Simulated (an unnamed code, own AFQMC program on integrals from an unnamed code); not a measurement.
**TaCH₃SF₂+ (doublet): quantum Monte Carlo beside coupled cluster as a vertical ion, def2-SVP**

Aim: compute TaCH₃SF₂+ (doublet) with auxiliary-field quantum Monte Carlo on the same integrals as coupled cluster, and set the energies side by side.

Computed with the unnamed code, Gaussian basis, and an in-house AFQMC program on its integrals; all values are calculated. Level: def2-SVP, frozen cores.

To be run: CCSD(T) on UHF; PBE (unrestricted); CCSD(T) on UHF; r2SCAN (unrestricted); PBE0 (unrestricted); B3LYP (unrestricted); wB97M-V (unrestricted); B2PLYP (unrestricted); MP2 on UHF; PBE (unrestricted); r2SCAN (unrestricted); PBE0 (unrestricted); B3LYP (unrestricted); wB97M-V (unrestricted); B2PLYP (unrestricted); Phaseless AFQMC, CISD trial on UHF.

2 further runs of the same task are left out: 2 that didn't finish. Runs told in other sessions of the task aren't counted.

## 1. The geometry

The geometry is that of the parent species, a PBE0/def2-SVP stationary point (not a proven minimum); the ion is not relaxed. No spin-orbit coupling is included. Elements past krypton take def2 core potentials.

8 atoms, charge 1, spin multiplicity 2.

Atoms are counted from 1 here; the program's logs count them from 0.

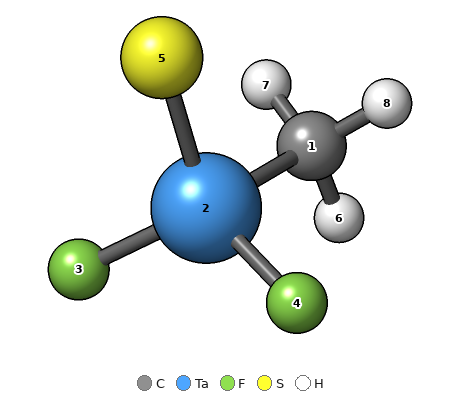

The structure; carbon grey, tantalum blue, fluorine green, sulfur yellow, hydrogen white; atoms are numbered from 1 in the order of the file.

## 2. CCSD(T) on UHF

The input, in.yaml:

```yaml
crystal:
  periodic: [false, false, false]
  atoms:
    - {symbol: C, position_ang: [-0.919768, -0.087485, 0.596880]}
    - {symbol: Ta, position_ang: [0.840941, -0.040466, -0.591774]}
    - {symbol: F, position_ang: [1.988224, -1.339774, 0.118679]}
    - {symbol: F, position_ang: [0.277942, -0.217215, -2.369716]}
    - {symbol: S, position_ang: [1.623868, 1.935356, -0.238438]}
    - {symbol: H, position_ang: [-1.399633, -1.077529, 0.482951]}
    - {symbol: H, position_ang: [-0.686890, 0.076567, 1.662144]}
    - {symbol: H, position_ang: [-1.632586, 0.693346, 0.283473]}
basis:
  gaussian: {orbitals: def2-SVP}
total_charge: 1
magnetization: {spin_polarized: true, initial_magnetization: 1}
correlation: {method: ccsd_t, electrons: outside_noble_gas, hamiltonian_folder: ham}
```

Run with:

```bash
$ dft run in.yaml --threads 1 --pin off --events-out ev --progress --plain --max-ram 24576MiB --backend cuda --devices 0, --max-vram 18GiB
```

What it wrote:

```text
Functional definition: HF
  name "HF"
  cite "Fock, Z. Phys. 61, 126 (1930) doi:10.1007/BF01340294"
  parent pbe
  exchange = exact_x
  correlation = 0
1031 factors; integrals over basis functions are off by at most 1.2e-3 eV
mean field evaluation 1: about -18819.9278 eV, gradient 4.7e1 eV
mean field evaluation 2: about -18820.0430 eV, gradient 4.7e1 eV
mean field evaluation 4: about -18828.5439 eV, gradient 3.8e0 eV
mean field evaluation 8: about -18828.7028 eV, gradient 2.0e-1 eV
mean field evaluation 16: about -18828.7040 eV, gradient 8.8e-6 eV
mean field evaluation 32: about -18818.5177 eV, gradient 8.4e0 eV
mean field evaluation 64: about -18824.3866 eV, gradient 1.7e1 eV
mean field evaluation 96: about -18828.5978 eV, gradient 8.9e-1 eV
mean field evaluation 128: about -18828.6958 eV, gradient 9.6e-2 eV
mean field evaluation 160: about -18822.0199 eV, gradient 1.6e1 eV
mean field evaluation 192: about -18826.8402 eV, gradient 3.5e-3 eV
mean field evaluation 224: about -18827.3196 eV, gradient 2.2e0 eV
mean field evaluation 256: about -18824.7359 eV, gradient 4.5e-1 eV
mean field evaluation 288: about -18824.7362 eV, gradient 4.0e-2 eV
mean field evaluation 320: about -18825.2804 eV, gradient 1.1e-3 eV
mean field evaluation 352: about -18825.1780 eV, gradient 6.6e0 eV
mean field evaluation 384: about -18823.7735 eV, gradient 1.3e-1 eV
mean field evaluation 416: about -18818.4408 eV, gradient 4.7e1 eV
mean field evaluation 448: about -18815.9850 eV, gradient 5.3e1 eV
mean field evaluation 480: about -18827.0325 eV, gradient 1.2e-3 eV
mean field evaluation 512: about -18820.6174 eV, gradient 3.7e1 eV
mean field evaluation 544: about -18824.7888 eV, gradient 4.2e0 eV
mean field evaluation 576: about -18820.7470 eV, gradient 3.6e1 eV
mean field evaluation 608: about -18825.2208 eV, gradient 1.0e-3 eV
mean field evaluation 640: about -18826.1402 eV, gradient 1.5e0 eV
mean field evaluation 672: about -18825.1903 eV, gradient 3.1e-2 eV
mean field evaluation 704: about -18824.7367 eV, gradient 3.2e-2 eV
mean field evaluation 736: about -18828.5870 eV, gradient 7.3e-4 eV
mean field -18828.70399895 eV, -691.9421094074 hartree, gradient 8.8e-6 eV, S^2 0.759797; 14 other end points of the search recorded, 0 dependent functions left out
determinant -18828.70399895 eV, -691.9421094074 hartree, with singles and doubles -18850.34655959 eV, -692.7374588412 hartree
determinant -18828.58695882 eV, -691.9378082622 hartree, with singles and doubles -18850.19951553 eV, -692.7320550718 hartree
determinant -18827.41267053 eV, -691.8946539633 hartree, with singles and doubles -18849.19528110 eV, -692.6951501369 hartree
determinant -18827.03246414 eV, -691.8806816361 hartree, with singles and doubles -18849.04117396 eV, -692.6894868041 hartree
determinant -18826.84022647 eV, -691.8736170321 hartree, with singles and doubles -18848.82130928 eV, -692.6814069263 hartree
determinant -18825.28037443 eV, -691.8162935270 hartree, with singles and doubles -18845.87707776 eV, -692.5732084133 hartree
determinant -18825.22081819 eV, -691.8141048753 hartree, with singles and doubles -18845.86318889 eV, -692.5726980067 hartree
determinant -18828.70399895 eV, -691.9421094074 hartree, with singles and doubles -18850.34739706 eV, -692.7374896177 hartree
determinant -18828.58695882 eV, -691.9378082622 hartree, with singles and doubles -18850.20408042 eV, -692.7322228282 hartree
12 core orbitals not correlated: weight in the atoms' cores, before any rotation towards them, 0.948 or more for the frozen orbitals, at most 0.047 for the correlated occupied ones
reference -18828.70399895 eV, -691.9421094074 hartree; 16, 15 occupied and 79, 80 virtual orbitals, 1031 factors
second order -21.05064257 eV of doubles, -0.00000000 eV of singles
cycle   1  -21.64339237 eV  change    5.7e-6 eV  update   3.2e-6
perturbative correction -0.74770045 eV, -0.0274774849 hartree
Total energy: -18851.09509177 eV, -692.7649668914 hartree
```

Wall time 13 s (1 × NVIDIA H100 80GB HBM3 with 1 thread of AMD EPYC 7R13 (Zen 3), shared host); peak host memory 2.3 GiB.

From the report: ⟨S²⟩ of the determinant 0.760 (pure doublet: 0.75); correlation -22.3911 eV; T1 0.023; largest double amplitude 0.04.

This run also writes the integrals to the folder ham.

## 3. PBE (unrestricted)

Changes to in.yaml since step 2:

```diff
@@ -15,2 +15,3 @@
 magnetization: {spin_polarized: true, initial_magnetization: 1}
-correlation: {method: ccsd_t, electrons: outside_noble_gas, hamiltonian_folder: ham}
+hamiltonian: {xc: {name: PBE}}
+output: {orbitals: {seedname: orbitals}}
```

Run with:

```bash
$ dft run in.yaml --threads 1 --pin off --events-out ev --progress --plain --max-ram 8192MiB --backend cpu
```

What it wrote:

```text
Functional definition: PBE
  name "PBE"
  cite "Perdew, Burke & Ernzerhof, Phys. Rev. Lett. 77, 3865 (1996) doi:10.1103/PhysRevLett.77.3865"
  parent pbe
  parameter kappa = 0.804
  parameter beta = 0.06672455060314922
  exchange = pbe_x(kappa = kappa, mu = beta*pi^2/3)
  correlation = pbe_c(beta = beta)
1137 factors; their error is unknown
mean field evaluation 1: about -18862.1399 eV, gradient 7.2e1 eV
mean field evaluation 2: about -18596.9826 eV, gradient 2.5e2 eV
mean field evaluation 4: about -18856.9972 eV, gradient 6.9e1 eV
mean field evaluation 8: about -18883.7130 eV, gradient 1.8e-1 eV
mean field evaluation 16: about -18883.7156 eV, gradient 4.4e-3 eV
mean field evaluation 32: about -18883.7130 eV, gradient 1.3e-1 eV
mean field evaluation 64: about -18883.6761 eV, gradient 2.4e-1 eV
mean field -18883.71565767 eV, -693.9637505772 hartree, gradient 2.9e-6 eV, S^2 0.753337; 14 other end points of the search recorded, 0 dependent functions left out
reference -18883.71571674 eV, -693.9637527481 hartree; 28, 27 occupied and 79, 80 virtual orbitals, 1137 factors
Total energy: -18883.71571674 eV, -693.9637527481 hartree
```

It took 28 s on 1 thread of AMD EPYC 7R13 (Zen 3), shared host; peak memory 2.3 GiB.

From the report: ⟨S²⟩ of the determinant 0.753 (pure doublet: 0.75).

## 4. CCSD(T) on UHF

Changes to in.yaml since step 3:

```diff
@@ -12,6 +12,5 @@
 basis:
-  gaussian: {orbitals: def2-SVP}
+  gaussian: {orbitals: def2-TZVPP}
 total_charge: 1
 magnetization: {spin_polarized: true, initial_magnetization: 1}
-hamiltonian: {xc: {name: PBE}}
-output: {orbitals: {seedname: orbitals}}
+correlation: {method: ccsd_t, electrons: outside_noble_gas}
```

Run with:

```bash
$ dft run in.yaml --threads 1 --pin off --events-out ev --progress --plain --max-ram 24576MiB --backend cuda --devices 0, --max-vram 18GiB
```

What it wrote:

```text
Functional definition: HF
  name "HF"
  cite "Fock, Z. Phys. 61, 126 (1930) doi:10.1007/BF01340294"
  parent pbe
  exchange = exact_x
  correlation = 0
1430 factors; integrals over basis functions are off by at most 1.2e-3 eV
mean field evaluation 1: about -18832.2336 eV, gradient 5.1e1 eV
mean field evaluation 2: about -18832.2485 eV, gradient 5.1e1 eV
mean field evaluation 4: about -18841.3861 eV, gradient 4.4e0 eV
mean field evaluation 8: about -18841.5321 eV, gradient 2.5e-1 eV
mean field evaluation 16: about -18838.2026 eV, gradient 1.1e1 eV
mean field evaluation 32: about -18836.0434 eV, gradient 6.7e0 eV
mean field evaluation 64: about -18841.5330 eV, gradient 2.4e-1 eV
mean field evaluation 96: about -18841.2676 eV, gradient 3.9e0 eV
mean field evaluation 128: about -18839.7749 eV, gradient 2.1e0 eV
mean field evaluation 160: about -18841.4181 eV, gradient 2.9e-1 eV
mean field evaluation 192: about -18840.2244 eV, gradient 8.1e-3 eV
mean field evaluation 224: about -18837.4910 eV, gradient 4.2e-1 eV
mean field evaluation 256: about -18839.1405 eV, gradient 1.4e0 eV
mean field evaluation 288: about -18841.4170 eV, gradient 6.1e-1 eV
mean field evaluation 320: about -18839.8141 eV, gradient 5.5e-2 eV
mean field evaluation 352: about -18840.2244 eV, gradient 1.8e-2 eV
mean field evaluation 384: about -18832.9629 eV, gradient 4.0e1 eV
mean field evaluation 416: about -18837.8395 eV, gradient 1.5e-3 eV
mean field evaluation 448: about -18837.9379 eV, gradient 1.7e-1 eV
mean field evaluation 480: about -18833.0327 eV, gradient 4.0e1 eV
mean field evaluation 512: about -18837.9698 eV, gradient 8.5e-4 eV
mean field evaluation 544: about -18837.7506 eV, gradient 4.1e-2 eV
mean field evaluation 576: about -18839.6504 eV, gradient 1.0e-3 eV
mean field -18841.53344601 eV, -692.4135828907 hartree, gradient 8.1e-6 eV, S^2 0.762779; 12 other end points of the search recorded, 0 dependent functions left out
determinant -18841.53344601 eV, -692.4135828907 hartree, with singles and doubles -18868.91714681 eV, -693.4199153338 hartree
determinant -18841.42302539 eV, -692.4095250077 hartree, with singles and doubles -18868.78465715 eV, -693.4150464285 hartree
determinant -18840.22435906 eV, -692.3654748328 hartree, with singles and doubles -18867.78233168 eV, -693.3782116469 hartree
determinant -18839.81435376 eV, -692.3504074158 hartree, with singles and doubles -18867.56021149 eV, -693.3700488807 hartree
determinant -18839.65038595 eV, -692.3443817099 hartree, with singles and doubles -18867.37988197 eV, -693.3634218929 hartree
determinant -18838.06450721 eV, -692.2861017412 hartree, with singles and doubles -18864.47029356 eV, -693.2564964911 hartree
determinant -18841.53344601 eV, -692.4135828907 hartree, with singles and doubles -18868.80376102 eV, -693.4157484831 hartree
determinant -18841.42302539 eV, -692.4095250077 hartree, with singles and doubles -18868.67460694 eV, -693.4110021579 hartree
12 core orbitals not correlated: weight in the atoms' cores, before any rotation towards them, 0.938 or more for the frozen orbitals, at most 0.058 for the correlated occupied ones
reference -18841.53344601 eV, -692.4135828907 hartree; 16, 15 occupied and 205, 206 virtual orbitals, 1430 factors
second order -26.77721838 eV of doubles, -0.00000000 eV of singles
cycle   1  -27.27031322 eV  change    1.8e-6 eV  update   5.4e-6
perturbative correction -1.22263599 eV, -0.0449310439 hartree
Total energy: -18870.02639522 eV, -693.4606794610 hartree
```

It took 35 s on 1 × NVIDIA H100 80GB HBM3 with 1 thread of AMD EPYC 7R13 (Zen 3), shared host; peak host memory 2.3 GiB.

From the report: ⟨S²⟩ of the determinant 0.763 (pure doublet: 0.75); correlation -28.4929 eV; T1 0.021; largest double amplitude 0.04.

## 5. r2SCAN (unrestricted)

Changes to in.yaml since step 4:

```diff
@@ -12,5 +12,5 @@
 basis:
-  gaussian: {orbitals: def2-TZVPP}
+  gaussian: {orbitals: def2-SVP}
 total_charge: 1
 magnetization: {spin_polarized: true, initial_magnetization: 1}
-correlation: {method: ccsd_t, electrons: outside_noble_gas}
+hamiltonian: {xc: {name: r2SCAN}}
```

Run with:

```bash
$ dft run in.yaml --threads 1 --pin off --events-out ev --progress --plain --max-ram 8192MiB --backend cpu
```

What it wrote:

```text
Functional definition: r2SCAN
  name "r2SCAN"
  cite "Furness, Kaplan, Ning, Perdew & Sun, J. Phys. Chem. Lett. 11, 8208 (2020) doi:10.1021/acs.jpclett.0c02405"
  cite "Furness, Kaplan, Ning, Perdew & Sun, J. Phys. Chem. Lett. 11, 9248 (2020) doi:10.1021/acs.jpclett.0c03077"
  parent r2scan
  parameter k0 = 0.174
  parameter k1 = 0.065
  parameter a1 = 4.9479
  exchange = r2scan_x(k0 = k0, k1 = k1, a1 = a1)
  correlation = r2scan_c
1137 factors; their error is unknown
mean field evaluation 1: about -18872.4563 eV, gradient 6.8e1 eV
mean field evaluation 2: about -18675.9183 eV, gradient 2.3e2 eV
mean field evaluation 4: about -18870.3858 eV, gradient 6.0e1 eV
mean field evaluation 8: about -18891.1493 eV, gradient 7.9e-1 eV
mean field evaluation 16: about -18891.0881 eV, gradient 3.1e-3 eV
mean field evaluation 32: about -18891.0881 eV, gradient 1.1e-4 eV
mean field evaluation 64: about -18890.9123 eV, gradient 4.2e0 eV
mean field -18891.08806159 eV, -694.2346814240 hartree, gradient 8.1e-6 eV, S^2 0.755555; 7 other end points of the search recorded, 0 dependent functions left out
reference -18891.08808597 eV, -694.2346823200 hartree; 28, 27 occupied and 79, 80 virtual orbitals, 1137 factors
Total energy: -18891.08808597 eV, -694.2346823200 hartree
```

It took 56 s on 1 thread of AMD EPYC 7R13 (Zen 3), shared host; peak memory 2.3 GiB.

From the report: ⟨S²⟩ of the determinant 0.756 (pure doublet: 0.75).

## 6. PBE0 (unrestricted)

Changes to in.yaml since step 5:

```diff
@@ -15,2 +15,3 @@
 magnetization: {spin_polarized: true, initial_magnetization: 1}
-hamiltonian: {xc: {name: r2SCAN}}
+hamiltonian: {xc: {name: PBE0}}
+output: {orbitals: {seedname: orbitals}}
```

Launched as before.

What it wrote:

```text
Functional definition: PBE0
  name "PBE0"
  cite "Adamo & Barone, J. Chem. Phys. 110, 6158 (1999) doi:10.1063/1.478522"
  cite "Perdew, Burke & Ernzerhof, Phys. Rev. Lett. 77, 3865 (1996) doi:10.1103/PhysRevLett.77.3865"
  parent pbe
  parameter a = 0.25
  parameter kappa = 0.804
  parameter beta = 0.06672455060314922
  exchange = (1 - a)*pbe_x(kappa = kappa, mu = beta*pi^2/3) + a*exact_x
  correlation = pbe_c(beta = beta)
1031 factors; integrals over basis functions are off by at most 1.2e-3 eV
mean field evaluation 1: about -18867.4789 eV, gradient 6.3e1 eV
mean field evaluation 2: about -18762.8583 eV, gradient 1.8e2 eV
mean field evaluation 4: about -18882.3114 eV, gradient 1.2e1 eV
mean field evaluation 8: about -18883.0308 eV, gradient 6.2e-1 eV
mean field evaluation 16: about -18883.0331 eV, gradient 1.4e-3 eV
mean field evaluation 32: about -18883.0331 eV, gradient 7.6e-5 eV
mean field -18883.03314703 eV, -693.9386687740 hartree, gradient 4.5e-6 eV, S^2 0.754333; 6 other end points of the search recorded, 0 dependent functions left out
reference -18883.03319047 eV, -693.9386703702 hartree; 28, 27 occupied and 79, 80 virtual orbitals, 1031 factors
Total energy: -18883.03319047 eV, -693.9386703702 hartree
```

It took 18 s on 1 thread of AMD EPYC 7R13 (Zen 3), shared host; peak memory 2.3 GiB.

From the report: ⟨S²⟩ of the determinant 0.754 (pure doublet: 0.75).

## 7. B3LYP (unrestricted)

Changes to in.yaml since step 6:

```diff
@@ -15,3 +15,2 @@
 magnetization: {spin_polarized: true, initial_magnetization: 1}
-hamiltonian: {xc: {name: PBE0}}
-output: {orbitals: {seedname: orbitals}}
+hamiltonian: {xc: {name: B3LYP}}
```

Launched as before.

What it wrote:

```text
Functional definition: B3LYP
  name "B3LYP"
  cite "Stephens, Devlin, Chabalowski & Frisch, J. Phys. Chem. 98, 11623 (1994) doi:10.1021/j100096a001"
  cite "Becke, Phys. Rev. A 38, 3098 (1988) doi:10.1103/PhysRevA.38.3098"
  cite "Lee, Yang & Parr, Phys. Rev. B 37, 785 (1988) doi:10.1103/PhysRevB.37.785"
  cite "Vosko, Wilk & Nusair, Can. J. Phys. 58, 1200 (1980) doi:10.1139/p80-159"
  parameter a0 = 0.2
  parameter ax = 0.72
  parameter ac = 0.81
  exchange = (1 - a0 - ax)*slater_x + ax*b88_x + a0*exact_x
  correlation = (1 - ac)*vwn_rpa_c + ac*lyp_c
1031 factors; integrals over basis functions are off by at most 1.2e-3 eV
mean field evaluation 1: about -18876.9160 eV, gradient 6.7e1 eV
mean field evaluation 2: about -18735.7878 eV, gradient 2.0e2 eV
mean field evaluation 4: about -18893.6261 eV, gradient 1.6e1 eV
mean field evaluation 8: about -18894.7792 eV, gradient 9.9e-1 eV
mean field evaluation 16: about -18894.7841 eV, gradient 2.0e-3 eV
mean field evaluation 32: about -18894.7841 eV, gradient 6.9e-5 eV
mean field evaluation 64: about -18894.6221 eV, gradient 1.6e0 eV
mean field -18894.78414841 eV, -694.3705101093 hartree, gradient 5.5e-6 eV, S^2 0.753425; 7 other end points of the search recorded, 0 dependent functions left out
reference -18894.78444025 eV, -694.3705208344 hartree; 28, 27 occupied and 79, 80 virtual orbitals, 1031 factors
Total energy: -18894.78444025 eV, -694.3705208344 hartree
```

It took 23 s on 1 thread of AMD EPYC 7R13 (Zen 3), shared host; peak memory 2.3 GiB.

From the report: ⟨S²⟩ of the determinant 0.753 (pure doublet: 0.75).

## 8. wB97M-V (unrestricted)

Changes to in.yaml since step 7:

```diff
@@ -15,2 +15,3 @@
 magnetization: {spin_polarized: true, initial_magnetization: 1}
-hamiltonian: {xc: {name: B3LYP}}
+hamiltonian: {xc: {name: wB97M-V}}
+output: {orbitals: {seedname: orbitals}}
```

The command is unchanged.

What it wrote:

```text
Functional definition: wB97M-V
  name "wB97M-V"
  cite "Mardirossian & Head-Gordon, J. Chem. Phys. 144, 214110 (2016) doi:10.1063/1.4952647"
  cite "Becke, J. Chem. Phys. 107, 8554 (1997) doi:10.1063/1.475007"
  cite "Vydrov & Van Voorhis, J. Chem. Phys. 133, 244103 (2010) doi:10.1063/1.3521275"
  # Of w^i u^j: cxij and so on, Table III.
  parameter omega = 0.3/bohr
  parameter cx = 0.15
  parameter cx01 = 1.007
  parameter cx10 = 0.259
  parameter css00 = 0.443
  parameter css04 = -1.437
  parameter css10 = -4.535
  parameter css20 = -3.390
  parameter css43 = 4.278
  parameter cos00 = 1.000
  parameter cos10 = 1.358
  parameter cos20 = 2.924
  parameter cos21 = -8.812
  parameter cos60 = -1.390
  parameter cos61 = 9.142
  parameter b = 6.0
  parameter c = 0.01
  gx(w, u) = 1 - cx + cx01*u + cx10*w
  gss(w, u) = css00 + css04*u^4 + css10*w + css20*w^2 + css43*w^4*u^3
  gos(w, u) = cos00 + cos10*w + (cos20 + cos21*u)*w^2 + (cos60 + cos61*u)*w^6
  exchange = spin_sum(e_x_unif_sr(omega)*gx(b97_w, b97_u_x)) + cx*exact_x_sr(omega) + exact_x_lr(omega)
  correlation = spin_sum(e_c_pw_mod_same_spin*gss(b97_w, b97_u_same))
      + integral(e_c_pw_mod_opposite_spin*gos(b97_w_opposite, b97_u_opposite)) + vv10(b, c)
1031 factors; integrals over basis functions are off by at most 1.2e-3 eV
265 factors; integrals over basis functions are off by at most 8.0e-6 eV
mean field evaluation 1: about -18876.0716 eV, gradient 5.7e1 eV
mean field evaluation 2: about -18854.4288 eV, gradient 1.0e2 eV
mean field evaluation 4: about -18888.3633 eV, gradient 3.5e0 eV
mean field evaluation 8: about -18888.5046 eV, gradient 2.1e-1 eV
mean field evaluation 16: about -18888.5055 eV, gradient 3.5e-3 eV
mean field evaluation 32: about -18888.5055 eV, gradient 8.1e-6 eV
mean field -18888.50552562 eV, -694.1397749777 hartree, gradient 8.1e-6 eV, S^2 0.752848; 4 other end points of the search recorded, 0 dependent functions left out
reference -18888.50559474 eV, -694.1397775176 hartree; 28, 27 occupied and 79, 80 virtual orbitals, 1031 factors
Total energy: -18888.50559474 eV, -694.1397775176 hartree
```

Run time: 59 s. Hardware: 1 thread of AMD EPYC 7R13 (Zen 3), shared host; peak memory 2.3 GiB.

From the report: ⟨S²⟩ of the determinant 0.753 (pure doublet: 0.75).

## 9. B2PLYP (unrestricted)

Changes to in.yaml since step 8:

```diff
@@ -15,3 +15,3 @@
 magnetization: {spin_polarized: true, initial_magnetization: 1}
-hamiltonian: {xc: {name: wB97M-V}}
-output: {orbitals: {seedname: orbitals}}
+hamiltonian: {xc: {name: B2PLYP}}
+correlation: {electrons: outside_noble_gas}
```

Launched as before.

What it wrote:

```text
Functional definition: B2PLYP
  name "B2PLYP"
  cite "Grimme, J. Chem. Phys. 124, 034108 (2006) doi:10.1063/1.2148954"
  cite "Becke, Phys. Rev. A 38, 3098 (1988) doi:10.1103/PhysRevA.38.3098"
  cite "Lee, Yang & Parr, Phys. Rev. B 37, 785 (1988) doi:10.1103/PhysRevB.37.785"
  parameter a = 0.53
  parameter c = 0.27
  exchange = (1 - a)*b88_x + a*exact_x
  correlation = (1 - c)*lyp_c + c*(mp2_os + mp2_ss)
1031 factors; integrals over basis functions are off by at most 1.2e-3 eV
mean field evaluation 1: about -18860.0200 eV, gradient 5.7e1 eV
mean field evaluation 2: about -18860.0995 eV, gradient 5.7e1 eV
mean field evaluation 4: about -18871.6960 eV, gradient 1.2e1 eV
mean field evaluation 8: about -18872.3881 eV, gradient 1.0e0 eV
mean field evaluation 16: about -18872.3946 eV, gradient 3.4e-3 eV
mean field evaluation 32: about -18872.3946 eV, gradient 2.4e-6 eV
mean field evaluation 64: about -18872.2741 eV, gradient 5.8e-1 eV
mean field -18872.39464063 eV, -693.5477108747 hartree, gradient 2.5e-6 eV, S^2 0.755456; 5 other end points of the search recorded, 0 dependent functions left out
12 core orbitals not correlated: weight in the atoms' cores, before any rotation towards them, 0.968 or more for the frozen orbitals, at most 0.029 for the correlated occupied ones
reference -18872.39482177 eV, -693.5477175315 hartree; 16, 15 occupied and 79, 80 virtual orbitals, 1031 factors
second order -26.60448581 eV of doubles, -0.00000000 eV of singles
Total energy: -18879.57803294 eV, -693.8116956731 hartree
```

Wall time 28 s (1 thread of AMD EPYC 7R13 (Zen 3), shared host); peak memory 2.3 GiB.

From the report: ⟨S²⟩ of the determinant 0.755 (pure doublet: 0.75).

(Part 1 of 2 ends here.)
